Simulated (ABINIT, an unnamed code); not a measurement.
# TiO2 (Rutile): G0W0 with ABINIT, start to end, part 2 of 3

How does a plane-wave GW calculation on TiO2 (Rutile) run from the first input to the gap?

ABINIT 10.8.3; PBE and many-body steps on it, plane waves. Known limits of the many-body steps: not at the basis limit; coarse k mesh.

So far. Step 2 (Ground state): The gap is direct, at Γ.

## Step 3: Bands along the symmetry lines

Level of this step: DFT, PBE, plane waves, norm-conserving pseudopotentials (ABINIT).

Levels along a band path, at the cheap level, show where the edges lie and whether the meshes to come will hold them.

run.abi

```
acell 3*1.0 Angstrom
rprim 
  4.592200000000 0.000000000000 0.000000000000
  0.000000000000 4.592200000000 0.000000000000
  0.000000000000 0.000000000000 2.957400000000
ntypat 2
znucl 22 8
natom 6
typat 1 1 2 2 2 2
xred 
  0.000000000000 0.000000000000 0.000000000000
  0.500000000000 0.500000000000 0.500000000000
  0.304960000000 0.304960000000 0.000000000000
  0.195040000000 0.804960000000 0.500000000000
  0.695040000000 0.695040000000 0.000000000000
  0.804960000000 0.195040000000 0.500000000000
pp_dirpath "pseudos"
pseudos "Ti.upf, O.upf"
ecut 38
iscf -2
irdden 1
kptopt 0
nkpt 75
kpt 
  0.00000000 0.00000000 0.00000000
  0.00000000 0.06250000 0.00000000
  0.00000000 0.12500000 0.00000000
  0.00000000 0.18750000 0.00000000
  0.00000000 0.25000000 0.00000000
  0.00000000 0.31250000 0.00000000
  0.00000000 0.37500000 0.00000000
  0.00000000 0.43750000 0.00000000
  0.00000000 0.50000000 0.00000000
  0.06250000 0.50000000 0.00000000
  0.12500000 0.50000000 0.00000000
  0.18750000 0.50000000 0.00000000
  0.25000000 0.50000000 0.00000000
  0.31250000 0.50000000 0.00000000
  0.37500000 0.50000000 0.00000000
  0.43750000 0.50000000 0.00000000
  0.50000000 0.50000000 0.00000000
  0.43750000 0.43750000 0.00000000
  0.37500000 0.37500000 0.00000000
  0.31250000 0.31250000 0.00000000
  0.25000000 0.25000000 0.00000000
  0.18750000 0.18750000 0.00000000
  0.12500000 0.12500000 0.00000000
  0.06250000 0.06250000 0.00000000
  0.00000000 0.00000000 0.00000000
  0.00000000 0.00000000 0.06250000
  0.00000000 0.00000000 0.12500000
  0.00000000 0.00000000 0.18750000
  0.00000000 0.00000000 0.25000000
  0.00000000 0.00000000 0.31250000
  0.00000000 0.00000000 0.37500000
  0.00000000 0.00000000 0.43750000
  0.00000000 0.00000000 0.50000000
  0.00000000 0.06250000 0.50000000
  0.00000000 0.12500000 0.50000000
  0.00000000 0.18750000 0.50000000
  0.00000000 0.25000000 0.50000000
  0.00000000 0.31250000 0.50000000
  0.00000000 0.37500000 0.50000000
  0.00000000 0.43750000 0.50000000
  0.00000000 0.50000000 0.50000000
  0.06250000 0.50000000 0.50000000
  0.12500000 0.50000000 0.50000000
  0.18750000 0.50000000 0.50000000
  0.25000000 0.50000000 0.50000000
  0.31250000 0.50000000 0.50000000
  0.37500000 0.50000000 0.50000000
  0.43750000 0.50000000 0.50000000
  0.50000000 0.50000000 0.50000000
  0.43750000 0.43750000 0.50000000
  0.37500000 0.37500000 0.50000000
  0.31250000 0.31250000 0.50000000
  0.25000000 0.25000000 0.50000000
  0.18750000 0.18750000 0.50000000
  0.12500000 0.12500000 0.50000000
  0.06250000 0.06250000 0.50000000
  0.00000000 0.00000000 0.50000000
  0.00000000 0.50000000 0.00000000
  0.00000000 0.50000000 0.06250000
  0.00000000 0.50000000 0.12500000
  0.00000000 0.50000000 0.18750000
  0.00000000 0.50000000 0.25000000
  0.00000000 0.50000000 0.31250000
  0.00000000 0.50000000 0.37500000
  0.00000000 0.50000000 0.43750000
  0.00000000 0.50000000 0.50000000
  0.50000000 0.50000000 0.00000000
  0.50000000 0.50000000 0.06250000
  0.50000000 0.50000000 0.12500000
  0.50000000 0.50000000 0.18750000
  0.50000000 0.50000000 0.25000000
  0.50000000 0.50000000 0.31250000
  0.50000000 0.50000000 0.37500000
  0.50000000 0.50000000 0.43750000
  0.50000000 0.50000000 0.50000000
istwfk *1
nband 31
nbdbuf 2
tolwfr 1e-08
nstep 40
prtwf 0
prtvol 0
indata_prefix "in"
outdata_prefix "out"
tmpdata_prefix "tmp"
```

On the command line:

```bash
> OMP_NUM_THREADS=1 mpirun -n 16 abinit run.abi > log
```

Numbers of over 12 decimals in the logs are rounded to 6 here.

The log of the run:

```text
.Version 10.8.3 of ABINIT. v10.8.2 released Aug 2026.

 Symmetries : space group P4_2/m n m (#136); Bravais tP (primitive tetrag.)
[... echo of the input left out ...]
== DATASET  1 ==================================================================
-   mpi_nproc: 16, omp_nthreads: 1 (-1 if OMP is not activated)

--- !DatasetInfo
iteration_state: {dtset: 1, }
dimensions: {natom: 6, nkpt: 75, mband: 31, nsppol: 1, nspinor: 1, nspden: 1, mpw: 4748, }
cutoff_energies: {ecut:  38.0, pawecutdg:  -1.0, }
electrons: {nelect:   4.80000000E+01, charge:   0.00000000E+00, occopt:   1.00000000E+00, tsmear:   1.00000000E-02, }

 Real(R)+Recip(G) space primitive vectors, cartesian coordinates (Bohr,Bohr^-1):
 R(1)=  8.6780003  0.0000000  0.0000000  G(1)=  0.1152339  0.0000000  0.0000000
 R(2)=  0.0000000  8.6780003  0.0000000  G(2)=  0.0000000  0.1152339  0.0000000
 R(3)=  0.0000000  0.0000000  5.5886760  G(3)=  0.0000000  0.0000000  0.1789333
 Unit cell volume ucvol=  4.2087028E+02 bohr^3
 Angles (23,13,12)=  9.00000000E+01  9.00000000E+01  9.00000000E+01 degrees

 getcut: wavevector=  0.0000  0.0000  0.0000  ngfft=  50  50  32
         ecut(hartree)=     38.000   => boxcut(ratio)=   2.06340

--- Pseudopotential description ------------------------------------------------
- Ti Generated using ONCVPSP code by D. R. Hamann
- 22.00000  12.00000  171031                  znucl, zion, pspdat
12 -101130 2 -1 1586                          pspcod,pspxc,lmax,lloc,mmax
     nproj     2     2     2
  pspatm : epsatm=   14.68144553
         --- l  ekb(1:nproj) -->
             0   11.362348    1.263639
             1    1.975402   -0.084666
             2   -5.186090   -1.477451
 pspatm: atomic psp has been read  and splines computed

- O Generated using ONCVPSP code by D. R. Hamann
-  8.00000   6.00000  171031                  znucl, zion, pspdat
12 -101130 2 -1 936                           pspcod,pspxc,lmax,lloc,mmax
     nproj     2     2     1
  pspatm : epsatm=    6.19545534
         --- l  ekb(1:nproj) -->
[...]
2   -1.331955
 pspatm: atomic psp has been read  and splines computed

--------------------------------------------------------------------------------

================================================================================
 prteigrs : about to open file out_EIG
 Non-SCF case, kpt    1 (  0.00000  0.00000  0.00000), residuals and eigenvalues=
  8.29E-09  3.18E-09  3.41E-09  7.01E-09  3.31E-09  6.77E-09  8.57E-09  3.54E-09
  9.68E-09  7.82E-09  5.37E-09  9.87E-09  7.39E-09  8.42E-09  4.75E-09  5.01E-09
  9.05E-09  4.53E-09  5.21E-09  5.86E-09  8.46E-09  4.20E-09  3.51E-09  9.65E-09
  5.38E-09  5.70E-09  6.20E-09  5.23E-09  7.16E-09  3.84E-06  4.05E-06
 -1.8817E+00 -1.8810E+00 -1.0120E+00 -1.0120E+00 -1.0059E+00 -1.0059E+00
 -1.0043E+00 -1.0031E+00 -4.5917E-01 -4.1623E-01 -3.8859E-01 -3.8859E-01
[...]
1.0795E-01  1.0795E-01  1.6119E-01  1.6119E-01  1.8313E-01  1.8313E-01
  3.0475E-01  3.0475E-01  3.2781E-01  3.2781E-01  3.2798E-01  3.2798E-01
  4.2766E-01

--- !ResultsGS
iteration_state: {dtset: 1, }
comment   : Summary of ground state results
lattice_vectors:
- [  8.6780003,   0.0000000,   0.0000000, ]
- [  0.0000000,   8.6780003,   0.0000000, ]
- [  0.0000000,   0.0000000,   5.5886760, ]
lattice_lengths: [   8.67800,    8.67800,    5.58868, ]
lattice_angles: [ 90.000,  90.000,  90.000, ] # degrees, (23, 13, 12)
lattice_volume:   4.2087028E+02
convergence: {deltae:  0.000E+00, res2:  0.000E+00, residm:  9.985E-09, diffor:  0.000E+00, }
etotal    :  -1.85209994E+02
entropy   :   0.00000000E+00
fermie    :   2.07992628E-01
cartesian_stress_tensor: null
pressure_GPa: null
xred      :
- [  0.0000E+00,   0.0000E+00,   0.0000E+00, Ti]
- [  5.0000E-01,   5.0000E-01,   5.0000E-01, Ti]
- [  3.0496E-01,   3.0496E-01,   0.0000E+00,  O]
- [  1.9504E-01,   8.0496E-01,   5.0000E-01,  O]
- [  6.9504E-01,   6.9504E-01,   0.0000E+00,  O]
- [  8.0496E-01,   1.9504E-01,   5.0000E-01,  O]
cartesian_forces: null
force_length_stats: {min: null, max: null, mean: null, }

 Integrated electronic density in atomic spheres:
 ------------------------------------------------
 Atom  Sphere_radius  Integrated_density
[...]
================================================================================

 ----iterations are completed or convergence reached----

 Mean square residual over all n,k,spin=   60.909E-10; max=  99.848E-10
 reduced coordinates (array xred) for    6 atoms
[...]
0.695040000000      0.695040000000      0.000000000000
       0.804960000000      0.195040000000      0.500000000000

 cartesian coordinates (angstrom) at end:
    1      0.000000     0.000000     0.000000
    2      2.296100     2.296100     1.478700
    3      1.400437     1.400437     0.000000
    4      0.895663     3.696537     1.478700
    5      3.191763     3.191763     0.000000
    6      3.696537     0.895663     1.478700
 length scales=  1.889726125908  1.889726125908  1.889726125908 bohr
              =  1.000000000000  1.000000000000  1.000000000000 angstroms
 prteigrs : about to open file out_EIG
 Eigenvalues (hartree) for nkpt=  75  k points:
 kpt#   1, nband= 31, wtk=  1.00000, kpt=  0.0000  0.0000  0.0000 (reduced coord)
[...]
kpt#   2, nband= 31, wtk=  1.00000, kpt=  0.0000  0.0625  0.0000 (reduced coord)
[...]
kpt#   3, nband= 31, wtk=  1.00000, kpt=  0.0000  0.1250  0.0000 (reduced coord)
[...]
kpt#  74, nband= 31, wtk=  1.00000, kpt=  0.5000  0.5000  0.4375 (reduced coord)
[...]
0.30686    0.30686    0.32641    0.32641    0.32704    0.32704    0.42911
 kpt#  75, nband= 31, wtk=  1.00000, kpt=  0.5000  0.5000  0.5000 (reduced coord)
[...]
-0.41133   -0.41133   -0.40073   -0.40073    0.03478    0.03478    0.04036    0.04036
   0.07823    0.07823    0.10795    0.10795    0.16119    0.16119    0.18313    0.18313
   0.30475    0.30475    0.32781    0.32781    0.32798    0.32798    0.42766

== END DATASET(S) ==============================================================
================================================================================

 -outvars: echo values of variables after computation  --------
            nband          31
             nkpt          75
          spgroup         136
 [... the other variables as echoed above ...]

 Calculation completed.
```

This step gave:

```yaml
gap: 1.917 eV
k_of_the_valence_top: 0, 0, 0
k_of_the_conduction_bottom: 0, 0, 0
least_direct_gap: 1.917 eV
```

The gap is 1.917 eV, as in the run before at this level.

Electronic bands along the path, in eV, zero at the top of the highest filled band:

```
    point  band 21  band 22  band 23  band 24  band 25  band 26  band 27  band 28
        Γ    -0.71    -0.45    -0.45     0.00     1.92     2.22     2.45     2.55
        X    -1.64    -1.64    -0.74    -0.74     2.59     2.59     3.06     3.06
        M    -1.31    -1.31    -1.06    -1.06     1.96     1.96     2.57     2.57
        Γ    -0.71    -0.45    -0.45     0.00     1.92     2.22     2.45     2.55
        Z    -2.35    -2.35    -1.42    -1.42     3.01     3.01     3.21     3.21
        R    -2.04    -2.04    -1.03    -1.03     1.95     1.95     3.24     3.24
        A    -1.27    -1.27    -0.68    -0.68     2.63     2.63     3.26     3.26
        Z    -2.35    -2.35    -1.42    -1.42     3.01     3.01     3.21     3.21
jump to X    -1.64    -1.64    -0.74    -0.74     2.59     2.59     3.06     3.06
        R    -2.04    -2.04    -1.03    -1.03     1.95     1.95     3.24     3.24
jump to M    -1.31    -1.31    -1.06    -1.06     1.96     1.96     2.57     2.57
        A    -1.27    -1.27    -0.68    -0.68     2.63     2.63     3.26     3.26
```

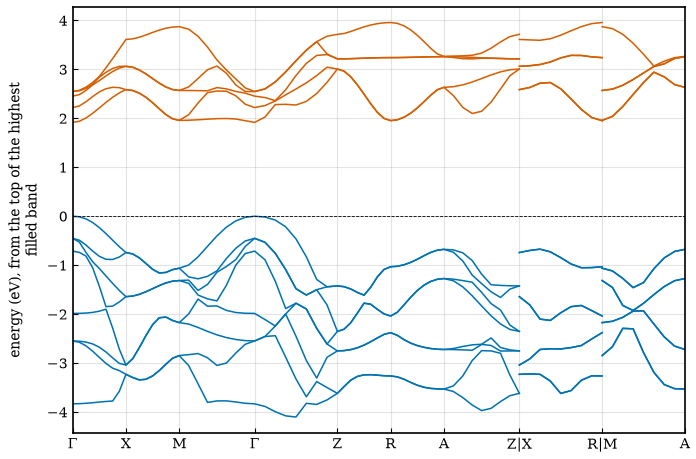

Electronic bands along the path; lines of filled and empty bands in two colours.

## Step 4: Empty states on the mesh, 4×4×4 mesh, 318 bands

The sums over transitions need many empty states on a uniform mesh; this step solves for them.

run.abi

```
acell 3*1.0 Angstrom
rprim 
  4.592200000000 0.000000000000 0.000000000000
  0.000000000000 4.592200000000 0.000000000000
  0.000000000000 0.000000000000 2.957400000000
ntypat 2
znucl 22 8
natom 6
typat 1 1 2 2 2 2
xred 
  0.000000000000 0.000000000000 0.000000000000
  0.500000000000 0.500000000000 0.500000000000
  0.304960000000 0.304960000000 0.000000000000
  0.195040000000 0.804960000000 0.500000000000
  0.695040000000 0.695040000000 0.000000000000
  0.804960000000 0.195040000000 0.500000000000
pp_dirpath "pseudos"
pseudos "Ti.upf, O.upf"
ecut 38
ngkpt 4 4 4
nshiftk 1
shiftk 0 0 0
kptopt 1
chksymbreak 0
irdden 1
istwfk *1
nband 318
prtvol 0
optdriver 6
gwr_task "HDIAGO"
paral_kgb 0
occopt 1
indata_prefix "in"
outdata_prefix "out"
tmpdata_prefix "tmp"
```

The log of the run:

```text
[banner, memory and clock lines left out]
.Version 10.8.3 of ABINIT. v10.8.2 released Aug 2026.

 Symmetries : space group P4_2/m n m (#136); Bravais tP (primitive tetrag.)
[... echo of the input left out ...]
== DATASET  1 ==================================================================
-   mpi_nproc: 16, omp_nthreads: 1 (-1 if OMP is not activated)

--- !DatasetInfo
iteration_state: {dtset: 1, }
dimensions: {natom: 6, nkpt: 18, mband: 318, nsppol: 1, nspinor: 1, nspden: 1, mpw: 4748, }
cutoff_energies: {ecut:  38.0, pawecutdg:  -1.0, }
electrons: {nelect:   4.80000000E+01, charge:   0.00000000E+00, occopt:   1.00000000E+00, tsmear:   1.00000000E-02, }

.Using double precision arithmetic; gwpc =  8

- Reading GS density from: in_DEN

--- Pseudopotential description ------------------------------------------------
- Ti Generated using ONCVPSP code by D. R. Hamann
- 22.00000  12.00000  171031                  znucl, zion, pspdat
12 -101130 2 -1 1586                          pspcod,pspxc,lmax,lloc,mmax
     nproj     2     2     2
  pspatm : epsatm=   14.68144553
         --- l  ekb(1:nproj) -->
             0   11.362348    1.263639
             1    1.975402   -0.084666
             2   -5.186090   -1.477451
 pspatm: atomic psp has been read  and splines computed

- O Generated using ONCVPSP code by D. R. Hamann
-  8.00000   6.00000  171031                  znucl, zion, pspdat
12 -101130 2 -1 936                           pspcod,pspxc,lmax,lloc,mmax
     nproj     2     2     1
  pspatm : epsatm=    6.19545534
         --- l  ekb(1:nproj) -->
             0    6.056735    0.824024
             1   -4.717130   -1.149271
             2   -1.331955
 pspatm: atomic psp has been read  and splines computed

   2.59894620E+03                                ecore*ucvol(ha*bohr**3)

 Total charge density [el/Bohr^3]
)     Maximum=    1.3433E+00  at reduced coord.    0.0400    0.9800    0.9063
)     Minimum=    4.6373E-03  at reduced coord.    0.5000    0.0000    0.2500
   Integrated=    4.8000E+01

 === KS gaps after direct diagonalization ===
 Direct band gap semiconductor
 Fundamental gap:     1.917 (eV)
   VBM:     5.660 (eV) at k: [ 0.0000E+00,  0.0000E+00,  0.0000E+00]
   CBM:     7.576 (eV) at k: [ 0.0000E+00,  0.0000E+00,  0.0000E+00]
 Direct gap:         1.917 (eV) at k: [ 0.0000E+00,  0.0000E+00,  0.0000E+00]

== END DATASET(S) ==============================================================

 -outvars: echo values of variables after computation  --------
           etotal      0.0000000000E+00
            nband         318
             nkpt          18
          spgroup         136
 [... the other variables as echoed above ...]

 Calculation completed.
```

Numbers from this step:

- gap: 1.917 eV
- k of the valence top: 0, 0, 0
- k of the conduction bottom: 0, 0, 0
- least direct gap: 1.917 eV
- k points computed: 18
- lowest point of the top converged band, above the valence top: 146.1334 eV

On this mesh the gap is 1.917 eV.

## Step 5: Screening, 4×4×4 mesh, 310 bands, screening to 217.7 eV

The RPA dielectric matrix is built and inverted for each q.

This step: RPA screening on PBE, plane waves, norm-conserving pseudopotentials.

run.abi: that of step 4 with these lines changed.

```diff
@@ -24,10 +24,11 @@
 chksymbreak 0
-irdden 1
 istwfk *1
-nband 318
-prtvol 0
-optdriver 6
-gwr_task "HDIAGO"
-paral_kgb 0
 occopt 1
+irdwfk 1
+optdriver 3
+nband 310
+ecuteps 8
+inclvkb 2
+awtr 1
+symchi 1
 indata_prefix "in"
```

The log of the run:

```text
.Version 10.8.3 of ABINIT. v10.8.2 released Aug 2026.

 Symmetries : space group P4_2/m n m (#136); Bravais tP (primitive tetrag.)
[... echo of the input left out ...]
== DATASET  1 ==================================================================
-   mpi_nproc: 16, omp_nthreads: 1 (-1 if OMP is not activated)

--- !DatasetInfo
iteration_state: {dtset: 1, }
dimensions: {natom: 6, nkpt: 18, mband: 310, nsppol: 1, nspinor: 1, nspden: 1, mpw: 4748, }
cutoff_energies: {ecut:  38.0, pawecutdg:  -1.0, }
electrons: {nelect:   4.80000000E+01, charge:   0.00000000E+00, occopt:   1.00000000E+00, tsmear:   1.00000000E-02, }

 SCREENING: Calculation of the susceptibility and dielectric matrices

 Based on a program developped by R.W. Godby, V. Olevano, G. Onida, and L. Reining.
 Incorporated in ABINIT by V. Olevano, G.-M. Rignanese, and M. Torrent.
.Using double precision arithmetic ; gwpc =  8

[... cell and pseudopotentials left out ...]
--------------------------------------------------------------------------------

 ==== K-mesh for the wavefunctions ====
 Number of points in the irreducible wedge :    18
[... list of points left out ...]
 Together with 16 symmetry operations and time-reversal symmetry
 yields    64 points in the full Brillouin Zone.

 ==== Q-mesh for the screening function ====
 Number of points in the irreducible wedge :    18
[... list of points left out ...]
 Together with 16 symmetry operations and time-reversal symmetry
 yields    64 points in the full Brillouin Zone.

 setmesh: FFT mesh size selected  =    36x   36x   24
          total number of points  =        31104

 vcoul_init : cutoff-mode = AUXILIARY_FUNCTION
 q-points for optical limit:   1
     1)      0.000010    0.000020    0.000030

- screening: taking advantage of time-reversal symmetry
- Maximum band index for partially occupied states nbvw = 24
- Remaining bands to be divided among processors   nbcw = 286
- Number of bands treated by each node ~17

 Number of electrons calculated from density =   48.0000; Expected =   48.0000
 average of density, n =  0.114049
 r_s =    1.2792
 omega_plasma =   32.5763 [eV]

 calculating chi0 at frequencies [eV] :
  1    0.000000E+00    0.000000E+00
  2    0.000000E+00    3.257632E+01

--------------------------------------------------------------------------------
  q-point number  1        q = ( 0.000000, 0.000000, 0.000000) [r.l.u.]
--------------------------------------------------------------------------------
[... chi0 elements left out ...]
 For q-point:  0.000010 0.000020 0.000030
  dielectric constant =   8.5328
  dielectric constant without local fields =   8.9771

  Average fulfillment of the sum rule on Im[epsilon] for q-point    1 :     79.66  [%]
[... wings left out ...]
  q-point number  2        q = ( 0.250000, 0.000000, 0.000000) [r.l.u.]
--------------------------------------------------------------------------------
[... chi0 elements left out ...]
  Average fulfillment of the sum rule on Im[epsilon] for q-point    2 :     85.30  [%]

 [... 16 further q-points ...]
```

Numbers from this step:

- ε∞ with local fields, on this mesh, along the program's q direction: 8.533
- the same without local fields: 8.977
- plasma frequency: 32.58 eV
- plane waves in the screening matrix: 463

Local fields lower ε∞ by 5 %. On a Γ-centred mesh this coarse the value itself is usually too large, while a short band sum pulls it down.

(Continued in part 3 of 3.)

[Paths, hosts, dates, memory and timing lines, banners, echoed tables and standing remarks are left out of the program output.]

[Logs are printed without paths, hosts, clocks, repeated set-up lines and the standing remarks that a program may print on its own settings, such as how far it seeks lower states.]

[Runs of the session that timed out or met a known fault of the program may be left out.]

[Hosts, paths, dates, database ids (printed as entryN), source tags and the programs' standing remarks are cut or masked in the printed files.]

[G0W0 gaps are taken among the corrected bands and points alone; a level outside them can change the order at an edge.]

[Where the unnamed code stands beside ABINIT at settings called matched, ABINIT's density can come from a denser mesh and the files from another edition; pairs whose starting gaps differed by over 0.03 eV were left out, so agreement reads better than it is.]
